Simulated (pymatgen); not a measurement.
# X-ray and neutron powder patterns of CuCl₂

CuCl₂, tetragonal, space group P4/mmm (No. 123), a = 4.521 Å and c = 4.318 Å (computed by DFT). Both patterns were computed from this one structure by kinematic theory, for Cu Kα radiation (1.5418 Å) and neutrons of 1.622 Å (nuclear scattering alone). The axis Q = 4π sin θ/λ doesn’t depend on the wavelength, so lines of the same planes stand at the same place.

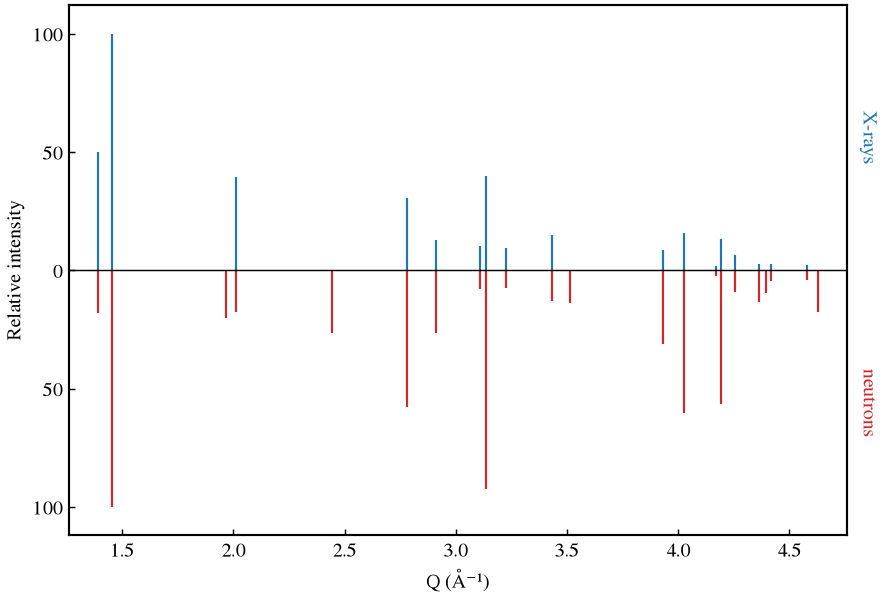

(001), at d = 4.318 Å, is the strongest line with both in the range shown. (201) goes from 40 % with X-rays to 92 % with neutrons. (100) goes from 50 % with X-rays to 18 % with neutrons. X-rays scatter from electrons, so Cu with 29 of them outweighs Cl with 17, and the atoms' scattering falls off towards high Q. Neutrons scatter from nuclei, without such a fall-off, and with scattering lengths that have nothing to do with the number of electrons: 7.7 fm for Cu and 9.6 fm for Cl. The X-ray pattern was computed with B factors of 0.7 to 0.8 Å², the neutron pattern with the atoms at rest. Both patterns are scaled to their strongest line in the range shown; lines under about 0.5 % are missing. The structure is taken as given: this run doesn't tell whether it is the form that the compound takes at room conditions.

Wall times of the underlying runs (pymatgen, CuCl2), all on 1 thread of Arm Neoverse V1, shared host:

| run | wall time |
| --- | --- |
| X-ray powder pattern | 1.5 s |
| neutron powder pattern | 1.5 s |
